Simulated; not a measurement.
## Mo$_{6}$H: single-point calculation

The run: single-point calculation of Mo$_{6}$H (slab, 7 atoms in the cell). Method and program: DFT, PBEsol, plane waves, PAW, PAW set soft_1, no spin polarisation.

The structure derives from an entry of the Crystallography Open Database. Figures and captions count atoms from 1; the log counts them from 0 in places.

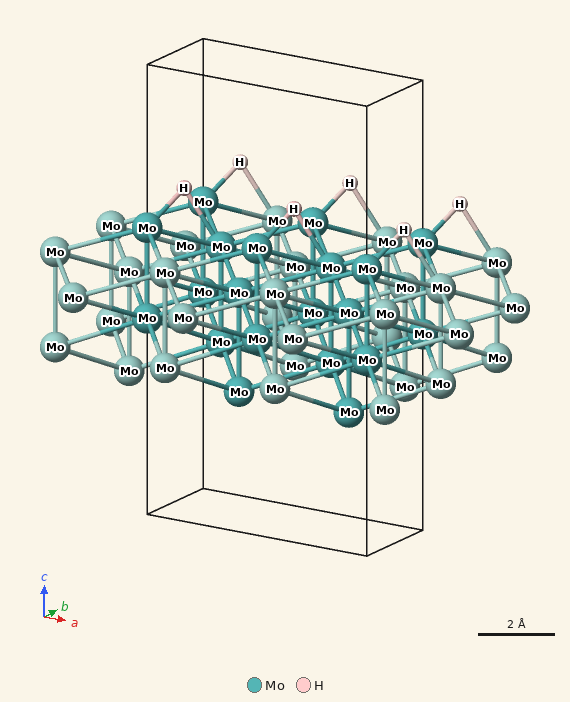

Figure 1. The structure as given in the input (ball-and-stick view of the 2 × 1 repeat of the cell, with the vacuum cut short, seen slightly off an axis; neighbours outside the cell are drawn fainter).

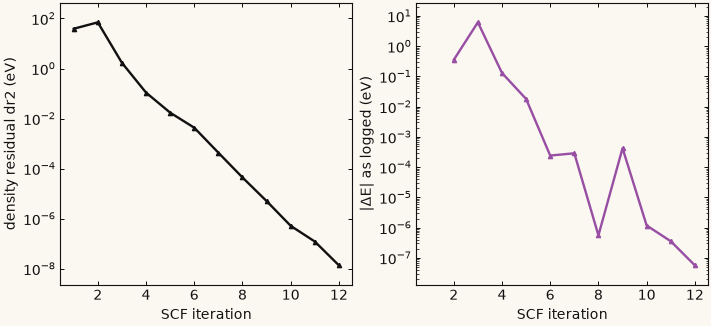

Figure 2. Convergence of the self-consistent field: density residual dr2 and size of the energy change against the SCF iteration. The residual falls almost steadily, with no more than small rises.

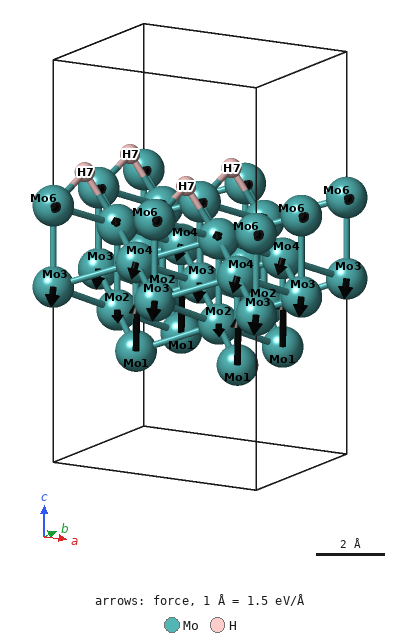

Figure 3. Forces on the atoms as black arrows (ball-and-stick view of the 2 × 2 repeat of the cell, with the vacuum cut short, seen slightly off an axis; atoms are numbered from 1 in the order of the input); the smallest are left out. The largest act on Mo1 (2.32 eV/Å); Mo3 (0.95 eV/Å); Mo4 (0.80 eV/Å). The geometry is not a stationary point of this energy.

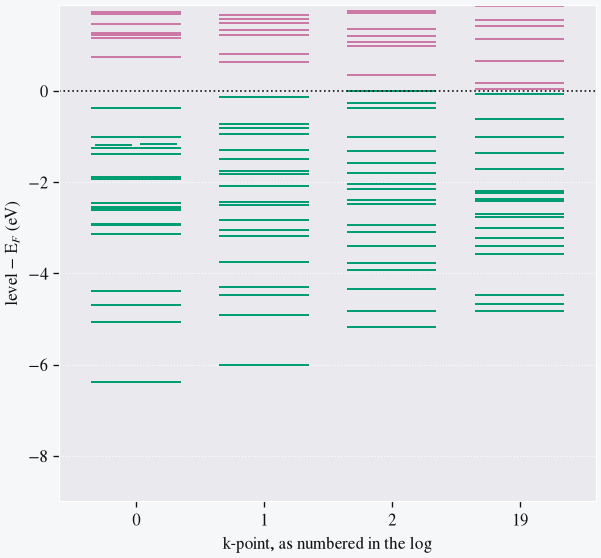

Figure 4. Kohn–Sham levels near the Fermi level (dotted) at the few k-points that the log prints; levels within 0.02 eV of each other stand side by side. The system is metallic on the full mesh.

The input that produced these results follows, with the program's output.

## Input file
```yaml
crystal:
  lattice:
    - [4.4695765307, 0.0, 0.0]
    - [-2.2347882654, 3.8707668198, 0.0]
    - [0.0, 0.0, 19.759566735]
  atoms:
    - { symbol: Mo, position: [0.6666666667, 0.3333333333, 0.2024335884] }
    - { symbol: Mo, position: [0.3333333333, 0.6666666667, 0.2486060831] }
    - { symbol: Mo, position: [0.0, 0.0, 0.2947785777] }
    - { symbol: Mo, position: [0.6666666667, 0.3333333333, 0.3368821116] }
    - { symbol: Mo, position: [0.3333333333, 0.6666666667, 0.3779725564] }
    - { symbol: Mo, position: [0.0, 0.0, 0.4180034333] }
    - { symbol: H, position: [0.1111111111, 0.4444444444, 0.4592487142] }
  symmetry: { detect: false }
kpoints:
  mp_grid: { grid: [6, 6, 1] }
hamiltonian:
  xc: pbesol
  pseudopotentials: { kind: paw, paw: { folder: soft_1 } }
scf:
  occupations: { method: gaussian, width: 0.1 }
output:
  forces: true
  eigenvalues: true
efield:
  axis: 3
  dipole_correction: true
  ramp_width: 0.04
```

Command:
```bash
dft run input.yaml --threads 1 --pin off --max-ram 3072MiB --backend cpu --events-out ev --progress --plain --runs-dir out
```

## Output
```
Warning: [file] the record states the generating functional pbe (its physics header spells it `PBE`), which answers neither for hamiltonian.xc's functional nor for the pbesol family's — results may be inconsistent (PPs are generated against a specific XC)
Warning: [file] the record states the generating functional pbe (its physics header spells it `PBE`), which answers neither for hamiltonian.xc's functional nor for the pbesol family's — results may be inconsistent (PPs are generated against a specific XC)
Engine: dft, x86_64-unknown-linux-gnu
Pseudopotentials: kind: paw
Pseudopotential: Mo, paw, valence charge 14, recommended cutoff 420 eV (normal), [file]
Pseudopotential: H, paw, valence charge 1, recommended cutoff 420 eV (normal), [file]
Functional definition: PBEsol
  exchange = pbesol_x
  correlation = pbesol_c
Crystal: 7 atoms, lattice volume = 341.854 Å³
Basis set: ecut = 420 eV, 6697 PW (Γ), exchange–correlation on 60×60×270 points (8 copies of the dense FFT grid, shifted against one another)
Bands: 51, of which v1, the nominal top of the filled ones, is band 43 counted from 1 (42 counted from 0)
Symmetry: 1 space group operations
k-points: 20 of 36 (time reversal used)
Non-local potential: Mo, projectors of the file, l = 0: 3, l = 1: 2, l = 2: 2, l = 3: 1
Non-local potential: H, projectors of the file, l = 0: 2, l = 1: 1
PAW form: soft (Blöchl's): semilocal exchange-correlation on the pseudo side does not see the compensation charge
PAW frozen core: Mo, regenerated for the run's functional, and the local potential with it (the file was generated under x = pbe(κ = 0.804, μ = 0.2195149727645171), c = pbe(β = 0.06672455060314922))
PAW one-centre angular grid: Mo, 590 points (default); XC on 64 Gauss nodes
PAW one-centre angular grid: H, 110 points (default); XC on 64 Gauss nodes
Initial density: superposition of atomic densities (neutral atoms: chi_scale 0, normalization atom)
Initial wavefunctions: pseudopotential atomic-orbital guess
Functional: x = pbesol(κ = 0.804, μ = 0.12345679012345678), c = pbesol(β = 0.046)
SCF iter   1: F=—  HF=-29400.257149 eV  |F-HF|=—  |Δ(HF+E_count)|=         —  Δρ=6.11e-2  dr2=3.88e1  ethr=3.10e-3  p=-0.000 e·Å  D=-8.45e-7 V/Å  ΔV_dip=0.00 eV  dr2_dipole=1.92e0  V_vac-E_F(+/−)=6.14/6.14 eV  ⟨swp⟩=10.2  Hψ=5143  notcnv=0
efield: sawtooth ramp at fractional position 0.8108 (placed from the atoms, in the widest stretch of the axis that holds none; the zero of the levels goes with the place), width 0.0400; the density the first Hamiltonian is built on has a dipole p = -0.000 e·Å; the dipole correction subtracts the counter field D = -8.45e-7 V/Å, which shifts the + side's vacuum level by +0.00 eV against the − side's; the planar-averaged density in the ramp window peaks in size at 1.0e-6 e/Å³
preconditioner: auto → LDOS  [metal: Δε(μ)=0.002 eV  Ē_g=4.349 eV  σ=0.100 eV  W_gap=0.01  n_scr=66 (ndim 8)  ℏωp=12.2 eV  f_vac=0.595  D(μ)=4.71/eV (n_scr^D=8)  β→1.0]
SCF iter   2: F=—  HF=-29399.904643 eV  |F-HF|=—  |Δ(HF+E_count)|=   3.53e-1  Δρ=6.32e-2  dr2=7.01e1  ethr=3.10e-3  p=-0.105 e·Å  D=-5.58e-2 V/Å  ΔV_dip=1.10 eV  dr2_dipole=3.51e0  V_vac-E_F(+/−)=3.63/2.53 eV  ⟨swp⟩=4.7  Hψ=2781  notcnv=0  defer=45
SCF iter   3: F=—  HF=-29393.760897 eV  |F-HF|=—  |Δ(HF+E_count)|=    6.14e0  Δρ=1.15e-2  dr2=1.69e0  ethr=3.10e-3  p=-0.014 e·Å  D=-7.62e-3 V/Å  ΔV_dip=0.15 eV  dr2_dipole=6.52e-2  V_vac-E_F(+/−)=4.69/4.54 eV  ⟨swp⟩=4.3  Hψ=2638  notcnv=0  defer=41
SCF iter   4: F=—  HF=-29393.630854 eV  |F-HF|=—  |Δ(HF+E_count)|=   1.30e-1  Δρ=3.09e-3  dr2=1.09e-1  ethr=1.99e-3  p=-0.023 e·Å  D=-1.24e-2 V/Å  ΔV_dip=0.24 eV  dr2_dipole=2.95e-4  V_vac-E_F(+/−)=4.39/4.14 eV  ⟨swp⟩=2.1  Hψ=1291  notcnv=0  defer=42
SCF iter   5: F=—  HF=-29393.612886 eV  |F-HF|=—  |Δ(HF+E_count)|=   1.80e-2  Δρ=1.13e-3  dr2=1.72e-2  ethr=1.29e-4  p=-0.025 e·Å  D=-1.31e-2 V/Å  ΔV_dip=0.26 eV  dr2_dipole=1.88e-3  V_vac-E_F(+/−)=4.21/3.96 eV  ⟨swp⟩=3.5  Hψ=1946  notcnv=0  defer=42
SCF iter   6: F=—  HF=-29393.613128 eV  |F-HF|=—  |Δ(HF+E_count)|=   2.42e-4  Δρ=6.90e-4  dr2=4.30e-3  ethr=2.02e-5  p=-0.026 e·Å  D=-1.40e-2 V/Å  ΔV_dip=0.28 eV  dr2_dipole=4.62e-4  V_vac-E_F(+/−)=4.17/3.90 eV  ⟨swp⟩=2.0  Hψ=1361  notcnv=0  defer=42
SCF iter   7: F=—  HF=-29393.612840 eV  |F-HF|=—  |Δ(HF+E_count)|=   2.88e-4  Δρ=1.82e-4  dr2=4.31e-4  ethr=5.06e-6  p=-0.027 e·Å  D=-1.42e-2 V/Å  ΔV_dip=0.28 eV  dr2_dipole=3.80e-5  V_vac-E_F(+/−)=4.14/3.86 eV  ⟨swp⟩=2.0  Hψ=1336  notcnv=0  defer=42
SCF iter   8: F=—  HF=-29393.612841 eV  |F-HF|=—  |Δ(HF+E_count)|=   5.58e-7  Δρ=6.60e-5  dr2=4.41e-5  ethr=5.07e-7  p=-0.028 e·Å  D=-1.49e-2 V/Å  ΔV_dip=0.30 eV  dr2_dipole=4.18e-8  V_vac-E_F(+/−)=4.14/3.84 eV  ⟨swp⟩=2.1  Hψ=1415  notcnv=0  defer=42
SCF iter   9: F=—  HF=-29393.613264 eV  |F-HF|=—  |Δ(HF+E_count)|=   4.24e-4  Δρ=2.26e-5  dr2=5.02e-6  ethr=5.19e-8  p=-0.029 e·Å  D=-1.54e-2 V/Å  ΔV_dip=0.30 eV  dr2_dipole=1.04e-7  V_vac-E_F(+/−)=4.13/3.83 eV  ⟨swp⟩=2.0  Hψ=1322  notcnv=0  defer=42
SCF iter  10: F=—  HF=-29393.613266 eV  |F-HF|=—  |Δ(HF+E_count)|=   1.18e-6  Δρ=8.80e-6  dr2=5.13e-7  ethr=5.90e-9  p=-0.029 e·Å  D=-1.56e-2 V/Å  ΔV_dip=0.31 eV  dr2_dipole=1.31e-7  V_vac-E_F(+/−)=4.13/3.83 eV  ⟨swp⟩=2.5  Hψ=1378  notcnv=0  defer=42
SCF iter  11: F=—  HF=-29393.613266 eV  |F-HF|=—  |Δ(HF+E_count)|=   3.56e-7  Δρ=4.20e-6  dr2=1.21e-7  ethr=1.18e-10  p=-0.030 e·Å  D=-1.57e-2 V/Å  ΔV_dip=0.31 eV  dr2_dipole=2.31e-9  V_vac-E_F(+/−)=4.13/3.82 eV  ⟨swp⟩=17.9  Hψ=5673  notcnv=0
SCF iter  12: F=-29393.613266 eV  HF=-29393.613266 eV  |F-HF|=8.06e-9  |Δ(HF+E_count)|=   5.67e-8  Δρ=1.52e-6  dr2=1.35e-8  ethr=1.18e-10  p=-0.030 e·Å  D=-1.57e-2 V/Å  ΔV_dip=0.31 eV  dr2_dipole=2.62e-10  V_vac-E_F(+/−)=4.13/3.82 eV  ⟨swp⟩=5.2  Hψ=3570  notcnv=0
SCF 1 converged in 12 iterations: F = -29393.613266 eV  dr2 = 1.35e-8
  greatest PAW one-centre occupation: 0.999 electrons in one spin orbital (limit 2), on the Mo atom at site 4 (counted from 0), in its partial waves of l = 0
SCF converged after 12 iterations
Free energy (F): -29393.613266 eV
Harris-Foulkes:  -29393.613266 eV  (|F-HF|=8.06e-9)
Internal energy: -29393.566169 eV  (E = F + TS)
E sigma→0 (E₀):  -29393.589718 eV
Entropy (-TS):   -0.047097 eV (-6.728 meV/atom)
Fermi energy:    2.938269 eV
Dipole field:    D = -0.015735 V/Å  (p = -0.029726 e·Å, saw-weighted, corrected)
Work function:   Φ+ = 4.1351 eV   Φ− = 3.8242 eV
Levels:          The Fermi level and band energies are counted from a zero that moves with the ramp; work functions are not
--- Per-component energies (eV) ---
  E_band       = -1828.238379
  E_kinetic    = 2537.645193
  E_local      = -71884.604254  (includes V_loc(G=0)·N_el)
  E_nonlocal   = 909.230961
  E_hartree    = 34446.875868
  E_xc         = -1050.886905
  E_vxc        = -1314.546270  (∫ρ·V_xc dr)
  E_paw        = -18928.455398  (= ΣΔE_a)
  E_vpaw       = -969.301471  (= ΣTr[D̂ρ^β])
  E_aug_tail   = -0.000608  (compensation charges beyond the density's cutoff)
  E_efield     = 0.000234  (sawtooth field / dipole correction)
  E_vefield    = -0.422613  (∫n·V_field dr)
  E_ewald      = 24575.372941
  E_core_change = 1.255800  (= ΣΔE_core)
  E_smearing   = -0.047097  (= −TS)
  E_closure    = -0.000000  (closes the sum)
  Σ components = -29393.613266   (vs F -29393.613266, Δ=0.00e0)
--- Forces (eV/Å), atoms counted from 1 ---
  atom   1  Mo    -0.00051964     0.05670517     2.31448645
  atom   2  Mo     0.01161018     0.02041663    -0.62060604
  atom   3  Mo    -0.06037735    -0.08743931    -0.94184584
  atom   4  Mo    -0.03006765    -0.26276848    -0.75916204
  atom   5  Mo     0.05148591    -0.23279206     0.37175194
  atom   6  Mo    -0.09263376     0.49187525    -0.26604549
  atom   7  H      0.12050232     0.01400563    -0.09859824
  max |Σ_I F_I| component: 1.93e-5 eV/Å
--- Band table (eV; the first three rows and the last of 20) ---
  k-point 0: bands = ["-58.0981", "-57.8536", "-57.8135", "-57.7949", "-57.6750", "-57.6050", "-32.6394", "-32.4517", "-32.4258", "-32.3894", "-32.3577", "-32.3460", "-32.2279", "-32.0872", "-32.0853", "-31.7942", "-31.7904", "-31.6719", "-31.5491", "-31.4813", "-31.4740", "-31.4180", "-31.4006", "-31.3899", "-3.4363", "-2.1155", "-1.7453", "-1.4529", "-0.1889", "0.0007", "0.0216", "0.3367", "0.3570", "0.3915", "0.4862", "1.0078", "1.0539", "1.5467", "1.6811", "1.7568", "1.7670", "1.9348", "2.5645", "3.6843", "4.0932", "4.1623", "4.2050", "4.4107", "4.6232", "4.6656", "5.0333"]
  k-point 1: bands = ["-58.0771", "-57.8569", "-57.8136", "-57.7937", "-57.6819", "-57.6180", "-32.6735", "-32.5883", "-32.5192", "-32.4152", "-32.2617", "-32.2412", "-32.1779", "-32.0681", "-32.0151", "-31.7764", "-31.7637", "-31.6719", "-31.5657", "-31.5107", "-31.4755", "-31.4636", "-31.3983", "-31.3881", "-3.0773", "-1.9740", "-1.5428", "-1.3688", "-0.8124", "-0.2364", "-0.1084", "0.0997", "0.4295", "0.5025", "0.8633", "1.1140", "1.1940", "1.4376", "1.6353", "1.9878", "2.1263", "2.2045", "2.8061", "3.5783", "3.7529", "4.1579", "4.2647", "4.4216", "4.5198", "4.6079", "4.9478"]
  k-point 2: bands = ["-58.0229", "-57.8808", "-57.8204", "-57.7736", "-57.6962", "-57.6496", "-32.7495", "-32.7179", "-32.5334", "-32.3920", "-32.2956", "-32.2283", "-32.0097", "-31.9727", "-31.8746", "-31.8453", "-31.7459", "-31.7184", "-31.6143", "-31.5434", "-31.4814", "-31.4666", "-31.3923", "-31.3808", "-2.2309", "-1.8813", "-1.4093", "-0.9885", "-0.8429", "-0.4539", "-0.1427", "0.0055", "0.4572", "0.5582", "0.7800", "0.8928", "1.1431", "1.3504", "1.6224", "1.9207", "2.5626", "2.6661", "2.9430", "3.2851", "3.9187", "4.0218", "4.1522", "4.2959", "4.6541", "4.6888", "4.8775"]
  k-point 19: bands = ["-57.9756", "-57.9148", "-57.8261", "-57.7508", "-57.7067", "-57.6709", "-32.7833", "-32.7571", "-32.5385", "-32.3617", "-32.2471", "-32.1924", "-32.1086", "-31.9224", "-31.8487", "-31.8374", "-31.7852", "-31.7217", "-31.5951", "-31.5581", "-31.4977", "-31.4328", "-31.3938", "-31.3743", "-1.8860", "-1.7321", "-1.5269", "-0.6388", "-0.4583", "-0.2784", "-0.0564", "0.1858", "0.2355", "0.5220", "0.5666", "0.7121", "0.7403", "1.2341", "1.5782", "1.9274", "2.3252", "2.8634", "2.9742", "3.1198", "3.5976", "4.0840", "4.3573", "4.4827", "4.8021", "4.9040", "4.9540"]
```

## Summary

```json
{"quantity": "outcome", "value": "converged"}
{"quantity": "electrons treated", "value": "85"}
{"quantity": "free energy", "value": "−29393.6133 eV"}
{"quantity": "Fermi energy", "value": "2.938 eV"}
{"quantity": "gap on the k-point mesh", "value": "none (metallic)"}
{"quantity": "largest force (length of the vector)", "value": "2.315 eV/Å"}
{"quantity": "hardware", "value": "1 thread of Intel Xeon (Granite Rapids), 32 GiB of memory available, shared host"}
{"quantity": "wall time", "value": "17 s"}
{"quantity": "peak memory", "value": "0.6 GiB"}
```

Settings chosen away from the usual ones: hamiltonian.xc set to pbesol (from pbe); crystal.symmetry set to {"detect": false}; basis.ecutwfc removed. Warnings of the run: the PAW datasets were made with another functional.
